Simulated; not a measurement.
# Run report: Ga24CuSb24, single-point calculation (part 1 of 2)

System: Ga24CuSb24 (defect cell, 49 atoms in the cell).
Method: DFT PBE, scalar-relativistic, plane waves, PAW, spin-polarised.

The structure derives from a Materials Project entry.

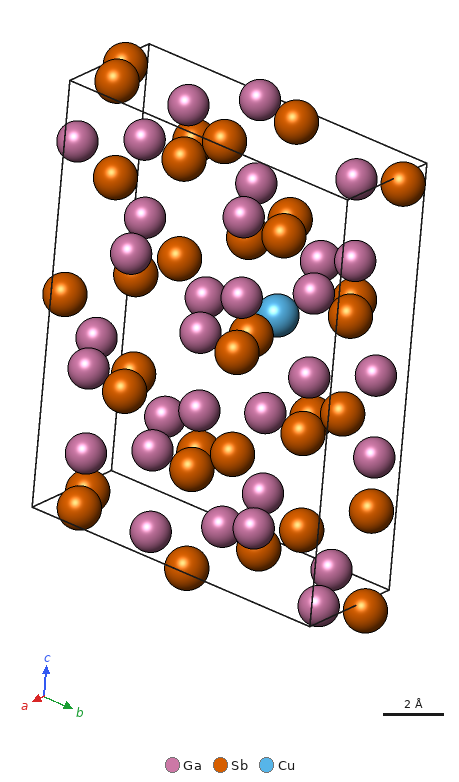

The input geometry (spheres-only view of the cell of the calculation, seen slightly off an axis). An atom can appear more than once, as a periodic image.

Input:
```yaml
crystal:
  lattice:
    - [6.480779, -3.741679, 7.132965]
    - [-6.480779, 3.741679, 7.132965]
    - [-6.480779, -11.225038, -7.132964]
  atoms:
    - { symbol: Ga, position: [0.0792692536, 0.4227273559, -0.0065863125] }
    - { symbol: Ga, position: [0.5767515255, 0.9127961689, -0.0124779786] }
    - { symbol: Ga, position: [0.7508804071, 0.5793342801, 0.8203604558] }
    - { symbol: Ga, position: [0.2295660342, 0.0742662426, 0.8159363944] }
    - { symbol: Ga, position: [0.4169668583, 0.7579993877, 0.6628025118] }
    - { symbol: Ga, position: [0.9023517486, 0.2398838411, 0.6527663397] }
    - { symbol: Ga, position: [0.0820971176, 0.9100282126, 0.4842769909] }
    - { symbol: Ga, position: [0.548097719, 0.4111911529, 0.4851234016] }
    - { symbol: Ga, position: [0.7431459355, 0.0856182199, 0.3268322446] }
    - { symbol: Ga, position: [0.2417374872, 0.5800319913, 0.3177953184] }
    - { symbol: Ga, position: [0.4201738897, 0.2473477239, 0.1526737559] }
    - { symbol: Ga, position: [0.8999481449, 0.7488337944, 0.1513230546] }
    - { symbol: Ga, position: [0.1867857783, 0.8434692259, 0.0192703143] }
    - { symbol: Ga, position: [0.6743644719, 0.3329416176, 0.0074694285] }
    - { symbol: Ga, position: [0.8471197726, 0.0047667354, 0.8452236558] }
    - { symbol: Ga, position: [0.3460014185, 0.5058442322, 0.8440974798] }
    - { symbol: Ga, position: [0.5177865725, 0.1757754297, 0.6859408436] }
    - { symbol: Ga, position: [-0.0040105257, 0.6616237925, 0.6756941753] }
    - { symbol: Ga, position: [0.1741181054, 0.3202145371, 0.510244983] }
    - { symbol: Ga, position: [0.6755591986, 0.8358756757, 0.5101668876] }
    - { symbol: Ga, position: [0.8549793564, 0.5122725496, 0.3572786735] }
    - { symbol: Ga, position: [0.3421116015, -0.001961965, 0.3395068072] }
    - { symbol: Ga, position: [0.5139240775, 0.6683605575, 0.177104089] }
    - { symbol: Ga, position: [0.0127456231, 0.1736151198, 0.1754876755] }
    - { symbol: Sb, position: [0.2811404528, 0.6092399371, 0.0111924617] }
    - { symbol: Sb, position: [0.7773413856, 0.105337664, 0.0085660753] }
    - { symbol: Sb, position: [0.9536906394, 0.7780811826, 0.8498964359] }
    - { symbol: Sb, position: [0.4353798941, 0.2715481721, 0.8431808979] }
    - { symbol: Sb, position: [0.6170040252, 0.9446067395, 0.6791648494] }
    - { symbol: Sb, position: [0.1063774875, 0.4326054423, 0.6767413591] }
    - { symbol: Sb, position: [0.2893179733, 0.1007620147, 0.5121984958] }
    - { symbol: Sb, position: [0.7587497471, 0.5995905719, 0.5098856303] }
    - { symbol: Sb, position: [0.9445731304, 0.2707838165, 0.3425646164] }
    - { symbol: Sb, position: [0.4442984882, 0.7706579417, 0.3406847102] }
    - { symbol: Sb, position: [0.6242997585, 0.4433007483, 0.1802397191] }
    - { symbol: Sb, position: [0.1055387076, 0.9421845173, 0.1778549041] }
    - { symbol: Sb, position: [0.3489138285, 0.0161082972, -0.0143760165] }
    - { symbol: Sb, position: [0.8448512454, 0.5142658989, -0.012587557] }
    - { symbol: Sb, position: [0.0117718778, 0.1912542853, 0.8268327524] }
    - { symbol: Sb, position: [0.5224730059, 0.6810354884, 0.8233333806] }
    - { symbol: Sb, position: [0.6779493383, 0.3502599382, 0.6524672726] }
    - { symbol: Sb, position: [0.1742779216, 0.8369140266, 0.6487554841] }
    - { symbol: Sb, position: [0.323836243, 0.5288063107, 0.4922422004] }
    - { symbol: Sb, position: [0.8528156519, 0.0096938816, 0.488585215] }
    - { symbol: Sb, position: [0.0122515115, 0.6821926641, 0.3158997958] }
    - { symbol: Sb, position: [0.5104616387, 0.1819851112, 0.3209125454] }
    - { symbol: Sb, position: [0.6765229154, 0.8567671128, 0.1581005119] }
    - { symbol: Sb, position: [0.1902550192, 0.3479433532, 0.1553637476] }
    - { symbol: Cu, position: [0.0739546497, 0.5479326209, 0.5231482742] }
magnetization:
  spin_polarized: true
basis:
  ecutwfc: 420
  fft_grid_basis: typed
kpoints:
  mp_grid: { grid: [1, 1, 1] }
hamiltonian:
  xc: pbe
  pseudopotentials: { kind: paw }
scf:
  occupations: { method: gaussian, width: 0.05 }
  n_extra_bands: 18
output:
  forces: true
  stress: false
  eigenvalues: true
  bader: false
  write_density: false
  volumetric_format: npy
  populations: true
  band_densities:
    - { e_range: [-0.25, 0.25] }
    - { e_range: [-1.2, 0.0] }
    - { e_range: [0.0, 1.2] }
    - { e_range: [-0.27, 0.03] }
    - { e_range: [0.19, 0.33] }
    - { e_range: [0.58, 0.92] }
    - { e_range: [-1.41, -1.05] }
  dos:
    e_range: [-30, 8]
    de: 0.02
    method: { smearing: { sigma: 0.03, scheme: gaussian } }
    projected: { site_lists: { Cu: [Cu], Ga: [Ga], Sb: [Sb] } }
checkpoint:
  read: start.run
  write: ck
  compress: false
  write_wavefunctions: false
  write_every: 100000
```

Machine: 8 threads of Arm Neoverse V2, 24 GiB of memory available, shared host.

Launch command:
```bash
dft run input.yaml --threads 8 --pin off --max-ram 16384MiB --backend cpu --events-out ev --progress --plain --runs-dir out
```

Output:
```
Warning: checkpoint.read: spin seed differs: saved 33f9ebb3fe17…, current 4e2197ed297b…; the loaded state replaces the seed-built initial guess (but the starting_ns of a DFT+U solve that opens without the state's occupation matrices), so the run may converge into the producing seed's basin, or, where the symmetry group that follows from this deck's starting moments and starting_ns does not hold the saved magnetisation, lose that magnetisation at its first build. Where atoms have moved since the state was saved, this difference can also decide whether moments are moved with them. A self-consistent run of this deck without the state starts from its starting moments and, under a DFT+U term, its starting_ns
scf.n_extra_bands = 18 over 346 filled bands (N_el = 691.0): the run solves 364 bands
Engine: dft, aarch64-unknown-linux-gnu
Pseudopotentials: kind: paw
Pseudopotential: Ga, paw, valence charge 13, recommended cutoff 420 eV (normal), Ga.paw
Pseudopotential: Sb, paw, valence charge 15, recommended cutoff 420 eV (normal), Sb.paw
Pseudopotential: Cu, paw, valence charge 19, recommended cutoff 420 eV (normal), Cu.paw
Functional definition: PBE
  parameter kappa = 0.804
  parameter beta = 0.06672455060314922
  exchange = pbe_x(kappa = kappa, mu = beta*pi^2/3)
  correlation = pbe_c(beta = beta)
Crystal: 49 atoms, lattice volume = 1383.738 Å³
Basis set: ecut = 420 eV, 27057 PW (Γ), exchange–correlation on 144×144×200 points (8 copies of the dense FFT grid, shifted against one another)
Bands: 364, of which v1, the nominal top of the filled ones, is band 346 counted from 1 (345 counted from 0)
Symmetry: 1 space group operations
Space group: P1 (ITA 1), of the structure as read, at distance tolerance 1.1e-4 Å
k-points: 1
Non-local potential: Ga, projectors of the file, l = 0: 2, l = 1: 2, l = 2: 3, l = 3: 1
Non-local potential: Sb, projectors of the file, l = 0: 2, l = 1: 2, l = 2: 2, l = 3: 2
Non-local potential: Cu, projectors of the file, l = 0: 3, l = 1: 2, l = 2: 3, l = 3: 1
PAW form: soft (Blöchl's): semilocal exchange-correlation on the pseudo side does not see the compensation charge
PAW one-centre angular grid: Ga, 590 points (default); XC on 64 Gauss nodes
PAW one-centre angular grid: Sb, 590 points (default); XC on 64 Gauss nodes
PAW one-centre angular grid: Cu, 590 points (default); XC on 64 Gauss nodes
Initial density: read from a saved state, or passed on in memory by an earlier SCF of this step, an earlier step, the calling program or the single point that the run made first
Stability of the state it starts from, as read at its close in the collinear treatment: not read negative (Ritz values of 1 − χ₀K, real part plus size of imaginary part, from 0.84 to 0.86, by its mixing steps under no symmetry); its run was given moments
Initial wavefunctions: pseudopotential atomic-orbital guess
Functional: x = pbe(κ = 0.804, μ = 0.2195149727645171), c = pbe(β = 0.06672455060314922)
iter 1 solved again at ethr=1.13e-7 eV; its pass at ethr=3.10e-3 eV (dr2=7.83e-4 eV) is discarded
SCF iter   1: F=—  HF=-253050.316112 eV  |F-HF|=—  |Δ(HF+E_count)|=         —  Δρ=5.84e-7 (↑5.36e-7 ↓5.84e-7)  dr2=2.72e-8  dr2_m=2.79e-10  M=0.000 μB ∫|m|=0.000 μB  β_m=0.30  ethr=1.13e-7  ⟨swp⟩=4.0  Hψ=4910  notcnv=0
eigensolver tolerance schedule: the retry pair's looser diagonalisation over-reported the residual by 28782.77 of it (diagonalisation noise at an unbounded share of the residual, at the tolerance the schedule requests for it); recorded, not acted on — ethr = c·dr2/N_el stays at c = 1.0e-1
preconditioner: auto → Resta (q_TF=auto, 2.430 Å⁻¹)  ε∞=4.2  [insulator: Δε(μ)=0.225 eV  Ē_g=11.813 eV  σ=0.050 eV  W_gap=0.50  n_scr=318 (ndim 8)  ℏωp=21.0 eV  f_vac=0.075  D(μ)=22.63/eV (n_scr^D=112)  ε∞_Penn≈4.2]
spin=Collinear: Resta preconditioning applied to the charge; magnetization (m = ρ↑ − ρ↓) channel mixes plain (no charge-response kernel on spin).
SCF iter   2: F=—  HF=-253050.316491 eV  |F-HF|=—  |Δ(HF+E_count)|=   3.79e-4  Δρ=4.15e-7 (↑3.38e-7 ↓4.15e-7)  dr2=1.05e-8  dr2_m=2.22e-10  M=0.000 μB ∫|m|=0.000 μB  β_m=0.34  ethr=3.93e-12  ⟨swp⟩=8.0  Hψ=3888  notcnv=0
SCF iter   3: F=-253050.316491 eV  HF=-253050.316491 eV  |F-HF|=9.31e-10  |Δ(HF+E_count)|=  6.40e-10  Δρ=2.29e-7 (↑2.29e-7 ↓1.97e-7)  dr2=4.49e-9  dr2_m=1.68e-10  M=0.000 μB ∫|m|=0.000 μB  ethr=1.53e-12  ⟨swp⟩=1.0  Hψ=2156  notcnv=0
SCF 1 converged in 3 iterations: F = -253050.316491 eV  dr2 = 4.49e-9
  greatest PAW one-centre occupation: 1.000 electrons in one spin orbital (limit 2), on the Cu atom at site 48 (counted from 0), in its partial waves of l = 0
NSCF: frozen V_eff on 1 k-points
SCF converged after 3 iterations
Magnetization: 0.0002 μB (345.5001 up, 345.4999 down)
Absolute magnetization: 0.0003 μB (∫|ρ↑−ρ↓|, with the PAW one-centre terms)
Spin contamination: 0.0000 ħ² per cell (⟨S²⟩ above its minimum at these occupations)
Per-site moments (μB) at R_I (Å): [(1.3322024001098762e-6, 1.0842744933494928), (1.6050698412655805e-6, 1.0840783611137528), (1.1033243764869734e-6, 1.0882177013360737), (1.739141789233957e-6, 1.0860031967909478), (1.1542785265981284e-6, 1.088707526180552), (1.5601522249080456e-6, 1.0862501846854198), (1.045615520870905e-6, 1.0894443358364378), (1.9886333829868786e-6, 1.100787679964255), (1.4592625126898938e-6, 1.0862518672808272), (1.3734070808017973e-6, 1.0882928520192228), (8.387155772188672e-7, 1.091794467089303), (1.7460662904430997e-6, 1.0848936798297866), (5.409723219015323e-6, 1.0867633507283945), (4.424133319332386e-6, 1.0854615051124419), (5.115190608589483e-6, 1.091482749957005), (5.102978159462323e-6, 1.0852832790170268), (5.231730778813378e-6, 1.0849364577150897), (3.7318041821187486e-6, 1.0646029685856921), (4.438934505454504e-6, 1.0690993114586969), (5.1028291220410405e-6, 1.0838494763245365), (5.094158828300848e-6, 1.0839382168284442), (4.076010031105154e-6, 1.0831745659194092), (5.067543804470013e-6, 1.0920703057139223), (5.060579319754866e-6, 1.0835004766974439), (5.09738474766043e-6, 1.0867633507283945), (4.5648196759861795e-6, 1.0854615051124419), (4.749300272691357e-6, 1.0925706092231493), (5.377296839147121e-6, 1.0852832790170268), (5.139551782323732e-6, 1.0849364577150897), (6.351946010736842e-6, 1.10484223116013), (4.427411996788505e-6, 1.0793150446047652), (5.899282293643152e-6, 1.0838494763245365), (6.040801925994441e-6, 1.0955882489963948), (4.2392196185732725e-6, 1.0831745659194092), (4.991539786171115e-6, 1.0920703057139223), (5.048062058236493e-6, 1.0835004766974439), (1.3114661373508103e-6, 1.0840783611137528), (1.0986348173333953e-6, 1.0842744933494928), (1.2964680391428506e-6, 1.0860031967909478), (1.427427004985636e-6, 1.0882177013360737), (1.4415291886868259e-6, 1.0862501846854198), (1.10627998680931e-6, 1.088707526180552), (1.3877833585710565e-6, 1.0988237764935196), (1.4984821865361224e-6, 1.0894443358364378), (1.4501187550188696e-6, 1.0882928520192228), (1.0923397892380238e-6, 1.0862518672808272), (1.1549592449759642e-6, 1.0848936798297866), (1.6378482188989554e-6, 1.091794467089303), (3.1212467946922597e-6, 1.0646029685856921)]
Free energy (F): -253050.316491 eV
Harris-Foulkes:  -253050.316491 eV  (|F-HF|=9.31e-10)
Internal energy: -253050.288205 eV  (E = F + TS)
E sigma→0 (E₀):  -253050.302348 eV
Entropy (-TS):   -0.028285 eV (-0.577 meV/atom)
Fermi energy:    7.869396 eV
--- Per-component energies (eV) ---
  E_band       = -6733.305066
  E_kinetic    = 8049.978343
  E_local      = -100890.325910  (includes V_loc(G=0)·N_el)
  E_nonlocal   = 19279.704903
  E_hartree    = 46421.854974
  E_xc         = -5066.842873
  E_vxc        = -3811.938988  (∫ρ·V_xc dr)
  E_paw        = -159210.312822  (= ΣΔE_a)
  E_vpaw       = -22204.431881  (= ΣTr[D̂ρ^β])
  E_aug_tail   = -0.002486  (compensation charges beyond the density's cutoff)
  E_ewald      = -61634.342334
  E_smearing   = -0.028285  (= −TS)
  E_closure    = -0.000000  (closes the sum)
  Σ components = -253050.316491   (vs F -253050.316491, Δ=0.00e0)
```

Time and hardware: the run behind this (49 atoms in its input, 3 SCF iterations) took 98 s (wall time) on 8 threads of Arm Neoverse V2. The machine was shared with other jobs. The program was a development build.
